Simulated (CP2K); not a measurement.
**PBE/aug-cc-pVDZ run of CH2F2 (SMILES FCF)**

What is the energy change on altering one bond length of CH2F2 at PBE/aug-cc-pVDZ? 

The calculation is run with CP2K 2026.2.

2 further runs of the same task are left out: 2 that didn't finish.

**Measured values to compare with.**

From NIST CCCBDB, for the gas: dipole moment 1.97 D.

The results are compared with them further down.

**1. Starting point**

The species is CH2F2 (5 atoms), meant as a singlet with charge 0. SMILES: `FCF`. The shape is that of a PBE0-D4/def2-TZVP optimisation.

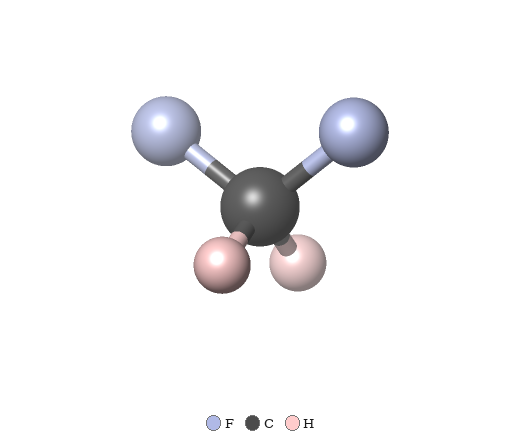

The structure, seen from a chosen angle (fluorine light blue, carbon dark grey, hydrogen pink).

**2. A single-point energy at PBE/aug-cc-pVDZ**

File mol.inp:

```
&GLOBAL
 PROJECT_NAME mol
 RUN_TYPE ENERGY
 PRINT_LEVEL MEDIUM
&END GLOBAL

&FORCE_EVAL
 METHOD QUICKSTEP
 &DFT
  BASIS_SET_FILE_NAME ./aug_cc_pvdz.basis
  POTENTIAL_FILE_NAME POTENTIAL
  CHARGE 0
  MULTIPLICITY 1
  &QS
   METHOD GAPW
   EPS_DEFAULT 1.0E-10
  &END QS
  ! real-space grids
  &MGRID
   CUTOFF 280
   REL_CUTOFF 50
   NGRIDS 4
  &END MGRID
  ! no periodic images
  &POISSON
   PERIODIC NONE
   POISSON_SOLVER WAVELET
  &END POISSON
  ! self-consistent field
  &SCF
   SCF_GUESS ATOMIC
   EPS_SCF 1.0E-07
   MAX_SCF 150
   ADDED_MOS 10
   &DIAGONALIZATION
    ALGORITHM STANDARD
   &END DIAGONALIZATION
   &MIXING
    METHOD DIRECT_P_MIXING
    ALPHA 0.4
   &END MIXING
  &END SCF
  ! exchange and correlation
  &XC
   &XC_FUNCTIONAL
    &GGA_X_PBE
    &END GGA_X_PBE
    &GGA_C_PBE
    &END GGA_C_PBE
   &END XC_FUNCTIONAL
  &END XC
  &PRINT
   &MOMENTS
    PERIODIC F
    REFERENCE COM
    MAX_MOMENT 1
   &END MOMENTS
   &MO ON
    ENERGIES T
    OCCUPATION_NUMBERS T
    NDIGITS 6
    &EACH
     QS_SCF 0
    &END EACH
    ADD_LAST NUMERIC
   &END MO
   &LOWDIN ON
   &END LOWDIN
   &HIRSHFELD OFF
   &END HIRSHFELD
   &MO_MOLDEN ON
    NDIGITS 8
   &END MO_MOLDEN
  &END PRINT
 &END DFT
 &SUBSYS
  ! vacuum box
  &CELL
   ABC [angstrom] 13.8 13.8 13.8
   PERIODIC NONE
  &END CELL
  &COORD
   F     -1.073300     0.191200     0.698300
   C      0.010100    -0.016900    -0.082300
   F      1.090500    -0.179200     0.713200
   H     -0.142700    -0.932900    -0.659500
   H      0.165300     0.864200    -0.711100
  &END COORD
  &TOPOLOGY
   &CENTER_COORDINATES
   &END CENTER_COORDINATES
  &END TOPOLOGY
  &KIND F
   BASIS_SET aug-cc-pVDZ
   POTENTIAL ALL
   LEBEDEV_GRID 194
   RADIAL_GRID 100
  &END KIND
  &KIND C
   BASIS_SET aug-cc-pVDZ
   POTENTIAL ALL
   LEBEDEV_GRID 194
   RADIAL_GRID 100
  &END KIND
  &KIND H
   BASIS_SET aug-cc-pVDZ
   POTENTIAL ALL
   LEBEDEV_GRID 194
   RADIAL_GRID 100
  &END KIND
 &END SUBSYS
&END FORCE_EVAL
```

On the command line:

```
$ OMP_NUM_THREADS=1 cp2k.psmp mol.inp > mol.out
```

The log of the run, cut to the lines that bear on the results:

```text
CP2K| version string:                                       CP2K version 2026.2
[...]
 GLOBAL| Method name                                                        CP2K
[...]
 GLOBAL| Run type                                                         ENERGY
[...]
 DFT| Spin restricted Kohn-Sham (RKS) calculation                            RKS
 DFT| Multiplicity                                                             1
[...]
 DFT| Charge                                                                   0
[...]
 FUNCTIONAL| GGA_X_PBE:
[...]
 FUNCTIONAL| GGA_C_PBE:
[...]
 QS| Method:                                                                GAPW
[...]
 QS| Density cutoff [a.u.]:                                                140.0
[...]
 QS| Relative density cutoff [a.u.]:                                        25.0
[...]
                             - Atoms:                                          5
[...]
                             - Spherical basis functions:                     87
[...]
 Number of electrons:                                                         26
[...]
     1 P_Mix/Diag. 0.40E+00    3.7     0.93285154      -239.1245015376 -2.39E+02
[...]
    15 DIIS/Diag.  0.28E-07    3.1     0.00000001      -238.7765762073 -3.41E-13
  *** SCF run converged in    15 steps ***
[...]
  Overlap energy of the core charge distribution:               0.00000162747443
  Self energy of the core charge distribution:               -241.06047390638633
  Core Hamiltonian energy:                                    -15.78355186683023
  Hartree energy:                                              52.43854059693059
  Exchange-correlation energy:                                 -9.47705087734133
[...]
                     Mulliken Population Analysis
 #  Atom  Element  Kind  Atomic population                           Net charge
       1     F        1          9.323561                             -0.323561
       2     C        2          4.744499                              1.255501
       3     F        1          9.323581                             -0.323581
       4     H        3          1.304296                             -0.304296
       5     H        3          1.304063                             -0.304063
 # Total charge                             26.000000                  0.000000
[...]
  Dipole moment [Debye]
    X=  0.3342217E-02 Y= -0.5163619E-01 Z= -0.1774990E+01  Total=      1.7757442
 ENERGY| Total FORCE_EVAL ( QS ) energy [hartree]           -238.776576207346807
[...]
```

Wall time 49 s (1 thread of Arm Neoverse V1, shared host); peak memory 1.1 GiB.

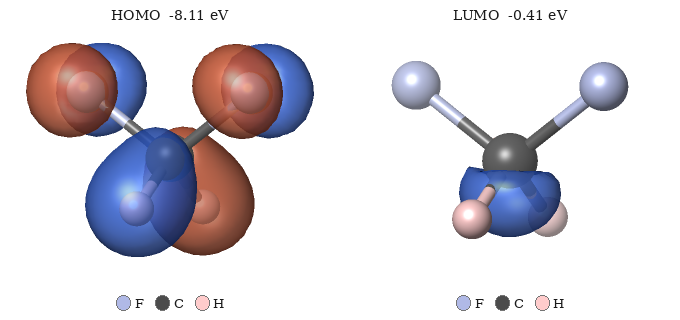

Frontier orbitals of this run, surfaces at ±0.2 Å^-3/2.

**3. The distorted shape, same level**

File molecule.xyz:

```xyz
5

F     -1.259544    -0.866143     1.452876
C     -0.176144    -1.074243     0.672276
F      0.904256    -1.236543     1.467776
H     -0.328944    -1.990243     0.095076
H      0.165300     0.864200    -0.711100
```

File molecule.inp:

```
&GLOBAL
    PROJECT molecule
    RUN_TYPE ENERGY
    PRINT_LEVEL MEDIUM
&END

&FORCE_EVAL
    METHOD Quickstep
    &DFT
        BASIS_SET_FILE_NAME ./aug_cc_pvdz.basis
        POTENTIAL_FILE_NAME POTENTIAL
        &QS
            METHOD GAPW
            EPS_DEFAULT 1.0E-10
        &END
        &MGRID
            CUTOFF 280
            REL_CUTOFF 50
            NGRIDS 4
        &END
        &POISSON
            PERIODIC NONE
            POISSON_SOLVER WAVELET
        &END
        &SCF
            SCF_GUESS ATOMIC
            EPS_SCF 1.0E-07
            MAX_SCF 40
            &OT
                MINIMIZER CG
                PRECONDITIONER FULL_SINGLE_INVERSE
            &END
            &OUTER_SCF
                EPS_SCF 1.0E-07
                MAX_SCF 10
            &END
        &END
        &XC
            &XC_FUNCTIONAL
                &GGA_X_PBE
                &END
                &GGA_C_PBE
                &END
            &END
        &END
        &PRINT
            &MOMENTS
                PERIODIC F
                REFERENCE COM
                MAX_MOMENT 1
            &END
            &MO_CUBES
                NLUMO 3
                NHOMO -1
                WRITE_CUBE F
            &END
            &LOWDIN ON
            &END
            &HIRSHFELD OFF
            &END
        &END
    &END
    &SUBSYS
        &CELL
            ABC 14.5 14.5 14.5
            PERIODIC NONE
        &END
        &TOPOLOGY
            COORD_FILE_NAME molecule.xyz
            COORD_FILE_FORMAT XYZ
            &CENTER_COORDINATES
            &END
        &END
        &KIND F
            BASIS_SET aug-cc-pVDZ
            POTENTIAL ALL
            LEBEDEV_GRID 194
            RADIAL_GRID 100
        &END
        &KIND C
            BASIS_SET aug-cc-pVDZ
            POTENTIAL ALL
            LEBEDEV_GRID 194
            RADIAL_GRID 100
        &END
        &KIND H
            BASIS_SET aug-cc-pVDZ
            POTENTIAL ALL
            LEBEDEV_GRID 194
            RADIAL_GRID 100
        &END
    &END
&END
```

On the command line:

```
$ OMP_NUM_THREADS=1 cp2k.psmp -i molecule.inp -o molecule.out
```

The log of the run, cut to the lines that bear on the results:

```text
CP2K| version string:                                       CP2K version 2026.2
[...]
 GLOBAL| Method name                                                        CP2K
[...]
 GLOBAL| Run type                                                         ENERGY
[...]
 DFT| Spin restricted Kohn-Sham (RKS) calculation                            RKS
 DFT| Multiplicity                                                             1
[...]
 DFT| Charge                                                                   0
[...]
 FUNCTIONAL| GGA_X_PBE:
[...]
 FUNCTIONAL| GGA_C_PBE:
[...]
 QS| Method:                                                                GAPW
[...]
 QS| Density cutoff [a.u.]:                                                140.0
[...]
 QS| Relative density cutoff [a.u.]:                                        25.0
[...]
                             - Atoms:                                          5
[...]
                             - Spherical basis functions:                     87
[...]
 Number of electrons:                                                         26
[...]
     1 OT CG       0.80E-01    4.2     0.64844323      -222.5780063297 -2.23E+02
[...]
    21 OT CG       0.95E-03    3.3     0.00000009      -238.6232611042  3.98E-13
  *** SCF run converged in    21 steps ***
[...]
  Overlap energy of the core charge distribution:               0.00000082653952
  Self energy of the core charge distribution:               -241.06047390638633
  Core Hamiltonian energy:                                    -16.26289427624151
  Hartree energy:                                              52.91428017228160
  Exchange-correlation energy:                                 -9.27128973711059
[...]
                     Mulliken Population Analysis
 #  Atom  Element  Kind  Atomic population                           Net charge
       1     F        1          9.256994                             -0.256994
       2     C        2          5.221058                              0.778942
       3     F        1          9.257006                             -0.257006
       4     H        3          1.235065                             -0.235065
       5     H        3          1.029876                             -0.029876
 # Total charge                             26.000000                  0.000000
[...]
 HOMO - LUMO gap [eV] :    2.159234
 ENERGY| Total FORCE_EVAL ( QS ) energy [hartree]           -238.623261104208410
[...]
```

Wall time 13 min (1 thread of Arm Neoverse V1, shared host); peak memory 1.3 GiB.

**4. Outcome**

Level: PBE/aug-cc-pVDZ.

```
                                                         quantity          value
                                        first shape: total energy  -238.77658 Eh
                                       first shape: dipole moment         1.78 D
                                         first shape: HOMO energy       -8.11 eV
                                         first shape: LUMO energy       -0.41 eV
                                       first shape: HOMO–LUMO gap        7.70 eV
                                    distorted shape: total energy  -238.62326 Eh
                                   distorted shape: dipole moment         1.51 D
                                     distorted shape: HOMO energy       -6.57 eV
                                     distorted shape: LUMO energy       -4.41 eV
                                   distorted shape: HOMO–LUMO gap        2.16 eV
energy change with the C2–H5 bond stretched from 1.094 to 2.406 Å       4.172 eV
```

One bond (distorted shape) is far stretched, which a spin-restricted single reference describes badly; a broken-symmetry solution may lie lower. With the C2–H5 bond stretched from 1.094 to 2.406 Å the energy rises by 4.17 eV (96 kcal/mol). The first shape isn't relaxed at this level, so the change isn't measured from a minimum. A restricted reference can't describe the breaking bond well at this length. The measured dipole moment is 1.97 D (NIST CCCBDB); the computed value is 0.19 D (10 %) too low.
